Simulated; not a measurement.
# Bands, cutoff and cost in G0W0 for LiBH4 (P6_3mc)

Wanted: a G0W0 gap for LiBH4 (P6_3mc) that is converged in bands and cutoff, or an estimate of the limit.

Calculated with an electronic-structure code; G0W0 on PBE, plane waves, PAW.

### Step 1. Set-up

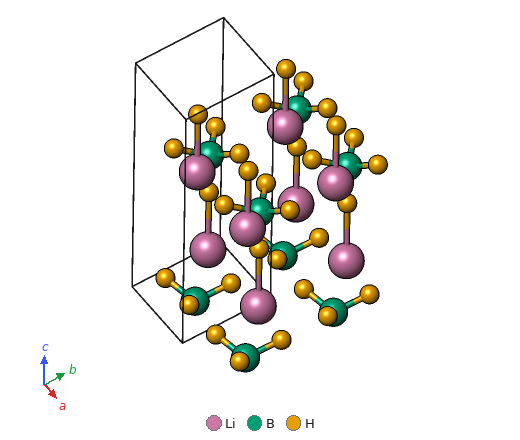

The starting structure, seen slightly off an axis (lithium pink, boron teal, hydrogen orange). 2×2×1 cells are drawn.

Structure file:

```cif
data_structure
_symmetry_space_group_name_H-M 'P6_3mc'
_symmetry_Int_Tables_number 186
_cell_length_a 4.2028
_cell_length_b 4.2028
_cell_length_c 7.4201
_cell_angle_alpha 90.000
_cell_angle_beta 90.000
_cell_angle_gamma 120.000
_cell_volume 113.51
loop_
_atom_site_label
_atom_site_type_symbol
_atom_site_symmetry_multiplicity
_atom_site_Wyckoff_symbol
_atom_site_fract_x
_atom_site_fract_y
_atom_site_fract_z
_atom_site_occupancy
Li1 Li 2 b 0.33333 0.66667 0.11395 1
B1 B 2 b 0.33333 0.66667 0.53560 1
H1 H 2 b 0.33333 0.66667 0.37128 1
H2 H 6 c 0.17516 0.35032 0.59138 1
```

The cell and positions are those that the Materials Project relaxed with its own functionals (PBE, PBE+U or r2SCAN), kept fixed. The default PAW set here is soft_2. Its files were made with PBE.

### Step 2. 167 empty bands, screening to 75 eV

G0W0 replaces the xc potential by the self-energy, built once from these orbitals. Only a window of levels is corrected, while the sums run over the empty bands that the input names.

File input.yaml:

```yaml
crystal:
  lattice:
    - [4.2027826574, 0.0, 0.0]
    - [-2.1013913287, 3.6397165479, 0.0]
    - [0.0, 0.0, 7.42011763]
  atoms:
    - { symbol: Li, position: [0.33333333, 0.66666667, 0.11395377] }
    - { symbol: Li, position: [0.66666667, 0.33333333, 0.61395377] }
    - { symbol: B, position: [0.33333333, 0.66666667, 0.53559728] }
    - { symbol: B, position: [0.66666667, 0.33333333, 0.03559728] }
    - { symbol: H, position: [0.33333333, 0.66666667, 0.3712784] }
    - { symbol: H, position: [0.66666667, 0.33333333, 0.8712784] }
    - { symbol: H, position: [0.17516141, 0.35032282, 0.59138218] }
    - { symbol: H, position: [0.64967718, 0.82483859, 0.59138218] }
    - { symbol: H, position: [0.17516141, 0.82483859, 0.59138218] }
    - { symbol: H, position: [0.82483859, 0.64967718, 0.09138218] }
    - { symbol: H, position: [0.35032282, 0.17516141, 0.09138218] }
    - { symbol: H, position: [0.82483859, 0.17516141, 0.09138218] }
kpoints:
  mp_grid: { grid: [6, 6, 2] }
hamiltonian:
  xc: pbe
scf:
  occupations: { method: fixed }
gw:
  n_empty_bands: 167
  ecut_chi: 75.0
  qp_bands: [v4, c4]
  qp_kpoints: band_edges
  screening: { model: contour_deformation }
```

Command:

```sh
$ dft run input.yaml --threads 3 --pin off --max-ram 64512MiB --backend cuda --events-out ev --progress --plain --runs-dir out --devices 1 --max-vram 24GiB  # rebuilt from the run's record
```

Numbers of over 12 decimals in the logs are rounded to 6 here.

The program printed:

```text
GPUs: using 1 of 1 available (devices: 1).
Engine: dft, x86_64-unknown-linux-gnu
Pseudopotentials: kind: paw
Pseudopotential: Li, paw, valence charge 3, recommended cutoff 420 eV (normal), Li.paw
Pseudopotential: B, paw, valence charge 3, recommended cutoff 420 eV (normal), B.paw
Pseudopotential: H, paw, valence charge 1, recommended cutoff 420 eV (normal), H.paw
Functional definition: PBE
  parameter kappa = 0.804
  parameter beta = 0.066725
  exchange = pbe_x(kappa = kappa, mu = beta*pi^2/3)
  correlation = pbe_c(beta = beta)
device memory: the entry about to start is reckoned to put 0.8 GiB on a device that reports 67.6 GiB free (of which the cap on the GPU budget leaves the run 24.0 GiB)
GPU FFT provider: cuFFT
GPU libraries: cuBLAS 13.8.2, cuFFT 12.4.0, cuSOLVER 12.3.4
Crystal: 12 atoms, lattice volume = 113.505 Å³
Basis set: ecut = 420 eV, 2191 PW (Γ)
Bands: 22, of which v1, the nominal top of the filled ones, is band 10 counted from 1 (9 counted from 0)
Symmetry: 12 space group operations
Space group: P63mc (ITA 186), of the structure as read, at distance tolerance 4.8e-5 Å
k-points: 14 of 72
Non-local potential: Li, projectors of the file, l = 0: 3, l = 1: 2, l = 2: 1
Non-local potential: B, projectors of the file, l = 0: 2, l = 1: 2, l = 2: 1
Non-local potential: H, projectors of the file, l = 0: 2, l = 1: 1
PAW form: soft (Blöchl's): semilocal exchange-correlation on the pseudo side does not see the compensation charge
PAW one-centre angular grid: Li, 110 points (default); XC on 64 Gauss nodes
PAW one-centre angular grid: B, 110 points (default); XC on 64 Gauss nodes
PAW one-centre angular grid: H, 110 points (default); XC on 64 Gauss nodes
Initial density: superposition of atomic densities (neutral atoms: chi_scale 0, normalization atom), corrected by the library's trained network
Initial wavefunctions: pseudopotential atomic-orbital guess
GPU buffer pool allocated for 45000 grid points (all kernels)
GPU transforms: local potential and band sums: pruned to the plane-wave sphere, on 30×30×50
Functional: x = pbe(κ = 0.804, μ = 0.219515), c = pbe(β = 0.066725)
SCF iter   1: F=—  HF=-851.887235 eV  |F-HF|=—  |Δ(HF+E_count)|=         —  Δρ=1.71e-3  dr2=3.27e-3  ethr=1.77e-3  ⟨swp⟩=4.8  Hψ=1359  notcnv=0  defer=129
preconditioner: auto → Resta (q_TF=auto, 2.043 Å⁻¹)  ε∞=2.3  [insulator: Δε(μ)=6.830 eV  Ē_g=12.394 eV  n_scr=22 (ndim 8)  ℏωp=13.9 eV  f_vac=0.091  ε∞_Penn≈2.3]
SCF iter   2: F=—  HF=-851.887655 eV  |F-HF|=—  |Δ(HF+E_count)|=   4.20e-4  Δρ=9.95e-4  dr2=9.90e-4  ethr=1.64e-5  ⟨swp⟩=2.0  Hψ=449  notcnv=0  defer=139
SCF iter   3: F=—  HF=-851.888710 eV  |F-HF|=—  |Δ(HF+E_count)|=   1.05e-3  Δρ=1.42e-4  dr2=2.73e-5  ethr=4.95e-6  ⟨swp⟩=2.0  Hψ=390  notcnv=0  defer=139
SCF iter   4: F=—  HF=-851.888750 eV  |F-HF|=—  |Δ(HF+E_count)|=   4.06e-5  Δρ=4.78e-5  dr2=2.34e-6  ethr=1.37e-7  ⟨swp⟩=2.0  Hψ=393  notcnv=0  defer=114
iter 5 did not close the SCF: its close was put off for the readings that it lacked (scf_convergence_deferred on its scf_iter line)
SCF iter   5: F=-851.888757 eV  HF=-851.888757 eV  |F-HF|=4.41e-8  |Δ(HF+E_count)|=   7.03e-6  Δρ=7.34e-6  dr2=5.72e-8  ethr=1.17e-8  ⟨swp⟩=2.0  Hψ=390  notcnv=0  defer=121
SCF iter   6: F=-851.888757 eV  HF=-851.888757 eV  |F-HF|=9.12e-9  |Δ(HF+E_count)|=   5.28e-8  Δρ=1.53e-6  dr2=3.39e-9  ethr=2.86e-10  ⟨swp⟩=6.8  Hψ=1738  notcnv=0
SCF 1 converged in 6 iterations: F = -851.888757 eV  dr2 = 3.39e-9
  greatest PAW one-centre occupation: 1.000 electrons in one spin orbital (limit 2), on the Li atom at site 1 (counted from 0), in its partial waves of l = 0
device memory: the entry about to start is reckoned to put 0.9 GiB (of the 0.9 GiB reckoned in all, the device holds 0.1 GiB already) on a device that reports 65.6 GiB free (of which the cap on the GPU budget leaves the run 23.9 GiB)
NSCF: frozen V_eff on 14 k-points, pencils in batches of 32, up to order 88
the band table was solved once the SCF had ended and its energy, with any forces and stress, was formed, with the checks that follow a solve (1442 applications of the Hamiltonian). They found nothing against the state; the energy, forces and stress were not computed again (output.eigenvalues in the input reference)
device memory: the entry about to start is reckoned to put 4.3 GiB on a device that reports 66.4 GiB free (of which the cap on the GPU budget leaves the run 24.0 GiB)
NSCF: frozen V_eff on 14 k-points
G₀W₀ screening: q 1/14
[... further progress lines ...]
SCF converged after 6 iterations
Free energy (F): -851.888757 eV
Harris-Foulkes:  -851.888757 eV  (|F-HF|=9.12e-9)
Internal energy: -851.888757 eV  (E = F + TS)
E sigma→0 (E₀):  -851.888757 eV
Fermi energy:    -2.924752 eV
--- Per-component energies (eV) ---
  E_band       = -266.192551
  E_kinetic    = 254.360444
  E_local      = -623.584565  (includes V_loc(G=0)·N_el)
  E_nonlocal   = -30.703336
  E_hartree    = 184.313344
  E_xc         = -159.069995
  E_vxc        = -198.220934  (∫ρ·V_xc dr)
  E_paw        = -203.955698  (= ΣΔE_a)
  E_vpaw       = -36.660706  (= ΣTr[D̂ρ^β])
  E_aug_tail   = -0.010565  (compensation charges beyond the density's cutoff)
  E_ewald      = -273.238385
  E_smearing   = -0.000000  (= −TS)
  E_closure    = -0.000000  (closes the sum)
  Σ components = -851.888757   (vs F -851.888757, Δ=0.00e0)
--- Band table (eV; the first three rows and the last of 14) ---
  k-point 0: bands = [... 6 lower, -2.9469, -2.9469, -2.9248, -2.9248, 4.0042, 4.7129, 5.3719, 5.4454, ... 8 higher]
  k-point 1: bands = [... 6 lower, -2.9353, -2.9353, -2.9353, -2.9353, 4.5719, 4.5719, 5.5106, 5.5106, ... 8 higher]
  k-point 2: bands = [... 6 lower, -3.3525, -3.1267, -3.1060, -2.9999, 4.3055, 4.6986, 5.3222, 5.5430, ... 8 higher]
  k-point 13: bands = [... 6 lower, -4.0086, -4.0086, -3.2277, -3.2277, 4.8545, 4.8545, 5.6554, 5.6554, ... 8 higher]
--- G₀W₀: contour deformation, 5 samples at zero and on the imaginary axis and 1 off it, 72 q-points, 167 empty bands' worth ---
  eigenvalues of the whole cell's RPA ε∞ on this k-mesh (on a slab, of 1 + 4πα/V) = 2.1477, 2.2769, 2.2769; static W/v taken at q = 0 is 0.452284
  bands read: the sum over 177 bands ends inside a degenerate multiplet in 8 slots, whose members it reads at an even weight; the widest, k=0: bands 177 to 178 (counted from 1) at 1/2 each
  gw.qp_kpoints: band_edges: 14 of 14 stored k-points solved, in 1 pass; an edge of the gap read off the rows below is read off those points alone
    ik  band        ε_KS         Σx   Σc(E_QP)       V_xc       Z   E_QP_lin       E_QP  E_QP is
     0     7     -2.9469   -17.1159     2.3618   -12.9830  0.8079    -4.7510    -4.7180  root
     0     8     -2.9469   -17.1159     2.3618   -12.9830  0.8079    -4.7510    -4.7180  root
     0     9     -2.9248   -17.1559     2.3719   -13.0123  0.8079    -4.7294    -4.6964  root
     0    10     -2.9248   -17.1559     2.3719   -13.0123  0.8079    -4.7294    -4.6964  root
     0    11      4.0042    -4.3275    -3.1668    -8.5594  0.8467     5.0786     5.0693  root
     0    12      4.7129    -3.7466    -3.0364    -7.7217  0.8523     5.6587     5.6515  root
     0    13      5.3719    -3.7385    -3.3167    -8.3133  0.8469     6.6437     6.6300  root
     0    14      5.4454    -3.7017    -3.2755    -8.3007  0.8480     6.7841     6.7689  root
     1     7     -2.9353   -17.1380     2.3672   -12.9993  0.8079    -4.7397    -4.7067  root
     1     8     -2.9353   -17.1380     2.3672   -12.9993  0.8079    -4.7397    -4.7067  root
     1     9     -2.9353   -17.1380     2.3672   -12.9993  0.8079    -4.7397    -4.7067  root
     1    10     -2.9353   -17.1380     2.3672   -12.9993  0.8079    -4.7397    -4.7067  root
     1    11      4.5719    -3.8217    -3.0513    -7.8219  0.8504     5.5283     5.5208  root
     1    12      4.5719    -3.8217    -3.0513    -7.8219  0.8504     5.5283     5.5208  root
     1    13      5.5106    -3.5859    -3.2956    -8.1947  0.8483     6.8388     6.8238  root
     1    14      5.5106    -3.5859    -3.2956    -8.1947  0.8483     6.8388     6.8238  root
     2     7     -3.3525   -16.9026     2.4450   -12.6249  0.8055    -5.2227    -5.1852  root
     2     8     -3.1267   -16.9484     2.3876   -12.7606  0.8072    -4.9617    -4.9267  root
     2     9     -3.1060   -17.0753     2.4320   -12.7909  0.8061    -4.9967    -4.9584  root
     2    10     -2.9999   -17.1072     2.3795   -12.9503  0.8074    -4.8108    -4.7772  root
     2    11      4.3055    -4.1957    -3.1909    -8.4801  0.8462     5.4090     5.3989  root
     2    12      4.6986    -3.5243    -3.0008    -7.4918  0.8528     5.6730     5.6653  root
     2    13      5.3222    -3.9672    -3.3457    -8.6148  0.8449     6.6389     6.6241  root
     2    14      5.5430    -3.8613    -3.3067    -8.3971  0.8458     6.7855     6.7722  root
[...]
13     7     -4.0086   -16.4887     2.5782   -11.9239  0.8017    -6.0452    -5.9953  root
    13     8     -4.0086   -16.4887     2.5782   -11.9239  0.8017    -6.0452    -5.9953  root
    13     9     -3.2277   -16.9618     2.4235   -12.6948  0.8057    -5.1093    -5.0713  root
    13    10     -3.2277   -16.9618     2.4235   -12.6948  0.8057    -5.1093    -5.0713  root
    13    11      4.8545    -2.8191    -3.0615    -6.8184  0.8544     5.7998     5.7923  root
    13    12      4.8545    -2.8191    -3.0615    -6.8184  0.8544     5.7998     5.7923  root
    13    13      5.6554    -3.2069    -3.2270    -7.4501  0.8472     6.6810     6.6716  root
    13    14      5.6554    -3.2069    -3.2270    -7.4501  0.8472     6.6810     6.6716  root
```

Run time: 7.7 s. Hardware: 1 × NVIDIA H100 80GB HBM3 (shared by 3 runs) with 3 threads of AMD EPYC 7R13 (Zen 3), shared host; peak memory 1.2 GiB.

Numbers from this step:

- bands summed: 177
- RPA ε∞ on this mesh (eigenvalues): 2.148, 2.277, 2.277
- plane waves in the screening matrix: 149
- q-points in the mesh: 72
- G0W0 gap on the mesh: 9.501 eV
- k of the valence top: 0, 0, 0
- k of the conduction bottom: 0, -0.5, 0
- starting gap on the mesh: 6.831 eV
- Z at the valence top: 0.8079
- Z at the conduction bottom: 0.8560
- least direct G0W0 gap on the computed points: 9.766 eV

The gap on the mesh goes from 6.83 eV to 9.50 eV, a correction of +2.67 eV. Between the two edge states, bare exchange in place of the xc potential would open the gap by 7.98 eV, and correlation takes back 5.31 eV.

### Step 3. 473 empty bands, screening to 150 eV

Another rung: the empty bands reach about as high as the screening cutoff, so the two stay in balance.

input.yaml, as its differences from that of step 2:

```diff
@@ -25,4 +25,4 @@
 gw:
-  n_empty_bands: 167
-  ecut_chi: 75.0
+  n_empty_bands: 473
+  ecut_chi: 150.0
   qp_bands: [v4, c4]
```

The program printed:

```text
GPUs: using 1 of 1 available (devices: 1).
[...]
GPU FFT provider: cuFFT
GPU libraries: cuBLAS 13.8.2, cuFFT 12.4.0, cuSOLVER 12.3.4
Crystal: 12 atoms, lattice volume = 113.505 Å³
Basis set: ecut = 420 eV, 2191 PW (Γ)
Bands: 22, of which v1, the nominal top of the filled ones, is band 10 counted from 1 (9 counted from 0)
[... 1 set-up line as in the run before ...]
[...]
k-points: 14 of 72
[...]
GPU buffer pool allocated for 45000 grid points (all kernels)
[...]
SCF iter   1: F=—  HF=-851.887235 eV  |F-HF|=—  |Δ(HF+E_count)|=         —  Δρ=1.71e-3  dr2=3.27e-3  ethr=1.77e-3  ⟨swp⟩=4.8  Hψ=1359  notcnv=0  defer=129
[...]
SCF iter   6: F=-851.888757 eV  HF=-851.888757 eV  |F-HF|=9.12e-9  |Δ(HF+E_count)|=   5.28e-8  Δρ=1.53e-6  dr2=3.39e-9  ethr=2.86e-10  ⟨swp⟩=6.8  Hψ=1738  notcnv=0
SCF 1 converged in 6 iterations: F = -851.888757 eV  dr2 = 3.39e-9
[...]
NSCF: frozen V_eff on 14 k-points, pencils in batches of 32, up to order 88
[...]
NSCF: frozen V_eff on 14 k-points
G₀W₀ screening: q 1/14
[... further progress lines ...]
SCF converged after 6 iterations
Free energy (F): -851.888757 eV
[...]
Internal energy: -851.888757 eV  (E = F + TS)
E sigma→0 (E₀):  -851.888757 eV
Fermi energy:    -2.924752 eV
[...]
--- Band table (eV; the first three rows and the last of 14) ---
  k-point 0: bands = [... 6 lower, -2.9469, -2.9469, -2.9248, -2.9248, 4.0042, 4.7129, 5.3719, 5.4454, ... 8 higher]
  k-point 1: bands = [... 6 lower, -2.9353, -2.9353, -2.9353, -2.9353, 4.5719, 4.5719, 5.5106, 5.5106, ... 8 higher]
  k-point 2: bands = [... 6 lower, -3.3525, -3.1267, -3.1060, -2.9999, 4.3055, 4.6986, 5.3222, 5.5430, ... 8 higher]
  k-point 13: bands = [... 6 lower, -4.0086, -4.0086, -3.2277, -3.2277, 4.8545, 4.8545, 5.6554, 5.6554, ... 8 higher]
[...]
0     7     -2.9469   -17.1159     2.0379   -12.9830  0.8041    -5.0893    -5.0419  root
     0     8     -2.9469   -17.1159     2.0379   -12.9830  0.8041    -5.0893    -5.0419  root
     0     9     -2.9248   -17.1559     2.0455   -13.0123  0.8040    -5.0702    -5.0228  root
     0    10     -2.9248   -17.1559     2.0455   -13.0123  0.8040    -5.0702    -5.0228  root
     0    11      4.0042    -4.3275    -3.2882    -8.5594  0.8461     4.9551     4.9479  root
     0    12      4.7129    -3.7466    -3.1530    -7.7217  0.8513     5.5403     5.5349  root
     0    13      5.3719    -3.7385    -3.4259    -8.3133  0.8464     6.5320     6.5208  root
     0    14      5.4454    -3.7017    -3.3878    -8.3007  0.8474     6.6691     6.6565  root
[...]
13    11      4.8545    -2.8191    -3.1455    -6.8184  0.8540     5.7144     5.7083  root
    13    12      4.8545    -2.8191    -3.1455    -6.8184  0.8540     5.7144     5.7083  root
    13    13      5.6554    -3.2069    -3.3268    -7.4501  0.8468     6.5793     6.5718  root
    13    14      5.6554    -3.2069    -3.3268    -7.4501  0.8468     6.5793     6.5718  root
```

Elapsed: 22 s, on 1 × NVIDIA H100 80GB HBM3 (shared by 3 runs) with 3 threads; peak memory 1.8 GiB.

Numbers from this step:

```
bands summed                                 : 483
RPA ε∞ on this mesh (eigenvalues)            : 2.135, 2.267, 2.267
plane waves in the screening matrix          : 489
q-points in the mesh                         : 72
G0W0 gap on the mesh                         : 9.740 eV
k of the valence top                         : 0, 0, 0
k of the conduction bottom                   : 0, -0.5, 0
starting gap on the mesh                     : 6.831 eV
Z at the valence top                         : 0.8040
Z at the conduction bottom                   : 0.8555
least direct G0W0 gap on the computed points : 9.971 eV
```

Against the run with 6×6×2 mesh, 167 empty bands, screening to 75 eV, the gap moves by +0.24 eV.

### Step 4. Changing the frequency model: 6×6×2 mesh, 473 empty bands, screening to 150 eV, plasmon pole

A plasmon pole stands in for the full frequency dependence of the screening; this run shows what that costs in accuracy.

input.yaml, as its differences from that of step 3:

```diff
@@ -29,2 +29,2 @@
   qp_kpoints: band_edges
-  screening: { model: contour_deformation }
+  screening: { model: godby_needs }
```

The program printed:

```text
GPUs: using 1 of 1 available (devices: 1).
[...]
GPU FFT provider: cuFFT
GPU libraries: cuBLAS 13.8.2, cuFFT 12.4.0, cuSOLVER 12.3.4
Crystal: 12 atoms, lattice volume = 113.505 Å³
Basis set: ecut = 420 eV, 2191 PW (Γ)
Bands: 22, of which v1, the nominal top of the filled ones, is band 10 counted from 1 (9 counted from 0)
[... 1 set-up line as in the run before ...]
[...]
k-points: 14 of 72
[...]
0    14      5.4454    -3.7017    -3.3333    -8.3007  0.8492     6.7218     6.7111  root
[...]
13    11      4.8545    -2.8191    -3.1077    -6.8184  0.8564     5.7515     5.7461  root
    13    12      4.8545    -2.8191    -3.1077    -6.8184  0.8564     5.7515     5.7461  root
    13    13      5.6554    -3.2069    -3.2783    -7.4501  0.8498     6.6273     6.6203  root
    13    14      5.6554    -3.2069    -3.2783    -7.4501  0.8498     6.6273     6.6203  root
[key lines of the parts left out:]
SCF converged after 6 iterations
Free energy (F): -851.888757 eV
Fermi energy:    -2.924752 eV
```

Elapsed: 39 s, on 1 × NVIDIA H100 80GB HBM3 (shared by 3 runs) with 3 threads; peak memory 3.9 GiB.

Numbers from this step:

```yaml
bands_summed: 483
plasmon_pole_fit_frequency: 15.59 eV
rpa_eps_infinity_on_this_mesh_eigenvalues: 2.135, 2.267, 2.267
plane_waves_in_the_screening_matrix: 489
g0w0_gap_on_the_mesh: 9.689 eV
k_of_the_valence_top: 0, 0, 0
k_of_the_conduction_bottom: 0, -0.5, 0
starting_gap_on_the_mesh: 6.831 eV
least_direct_g0w0_gap_on_the_computed_points: 9.929 eV
```

Against the run with 6×6×2 mesh, 473 empty bands, screening to 150 eV, the gap moves by −0.05 eV.

### Step 5. Convergence and cost

Times are wall times on 1 × NVIDIA H100 80GB HBM3 (shared by 3 runs) with 3 threads of AMD EPYC 7R13 (Zen 3), shared host, good to a factor of about two.

```tsv
mesh	files	frequency	bands summed	cutoff (eV)	start (eV)	G0W0 (eV)	time	host memory (GiB)
6×6×2	default PAW	contour deformation	177	75	6.831	9.501	7.7 s	1.2
6×6×2	default PAW	contour deformation	483	150	6.831	9.740	22 s	1.8
6×6×2	default PAW	plasmon pole	483	150	6.831	9.689	39 s	3.9
```

The parts of the quasiparticle energy at the two band edges (eV; QP = start + Σx + Σc − Vxc):

```tsv
run	edge	start	Σx	Σc	Vxc	Z	QP
177 bands	valence top	-2.92	-17.16	2.37	-13.01	0.81	-4.70
177 bands	conduction bottom	3.91	-3.41	-2.94	-7.24	0.86	4.80
483 bands	valence top	-2.92	-17.16	2.05	-13.01	0.80	-5.02
483 bands	conduction bottom	3.91	-3.41	-3.03	-7.24	0.86	4.72
```

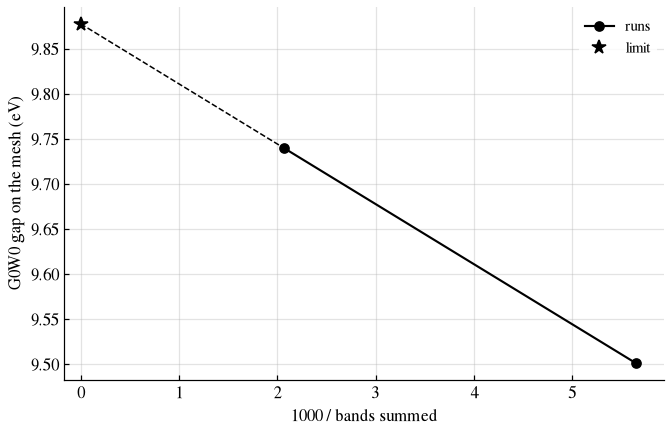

The gap against one over the number of bands; the dashed line carries the two highest rungs to the limit.

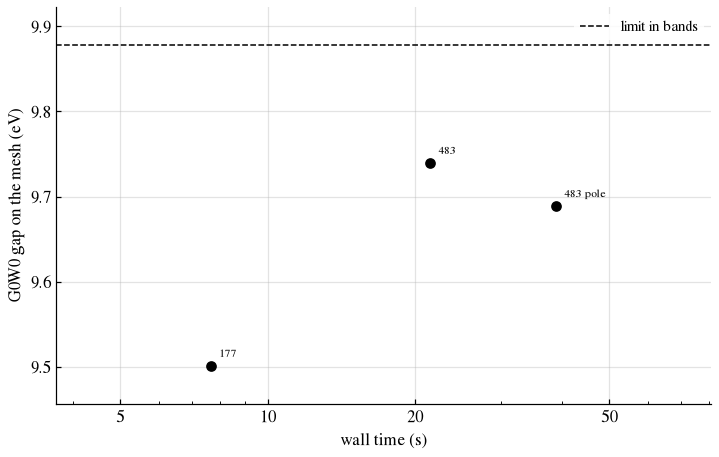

Result against wall time.

### Step 6. Summary of results

| Item | Value |
| --- | --- |
| 177 bands, 75 eV | 9.501 eV |
| 483 bands, 150 eV | 9.740 eV |
| estimated limit in bands and cutoff | 9.88 eV |
| mesh and start | 6×6×2, PBE |

**Reading.** A line in one over the bands through the two rungs gives 9.88 eV, +0.14 eV from the top rung; with two points alone it is an unchecked estimate. The rungs stand 0.38 eV (177 bands) and 0.14 eV (483 bands) from it. From 177 to 483 bands the gap moves by +0.24 eV while the time grows 2.8-fold. Σc changes by −0.33 eV at the valence top and −0.09 eV at the conduction bottom, so the valence edge carries most of the change. The plasmon-pole model gives −0.05 eV against contour deformation, 2 % of the correction, and saved no time in this program. The 6×6×2 mesh misses a band edge: over a band path and its finer mesh (run apart) the PBE gap is 6.80 eV, so the G0W0 gap over the zone may lie about 0.03 eV below its value on the mesh. The 6×6×2 mesh is coarse for this cell (its supercell is 15 Å along the shortest edge). The RPA ε∞ on it, from the PBE start, is 2.13 and 2.27; such meshes misread the long-range screening, most where the gap is narrow.

[Paths, hosts, dates, memory and timing lines, banners, echoed tables and standing remarks are left out of the program output.]

[Logs are printed without paths, hosts, clocks, repeated set-up lines and the standing remarks that a program may print on its own settings, such as how far it seeks lower states.]

[Runs of the session that timed out or met a known fault of the program may be left out.]

[Cells called generated may have been cut or substituted from an entry of the Crystallography Open Database or the Materials Project.]

[Hosts, paths, dates, database ids (printed as entryN), source tags and the programs' standing remarks are cut or masked in the printed files.]
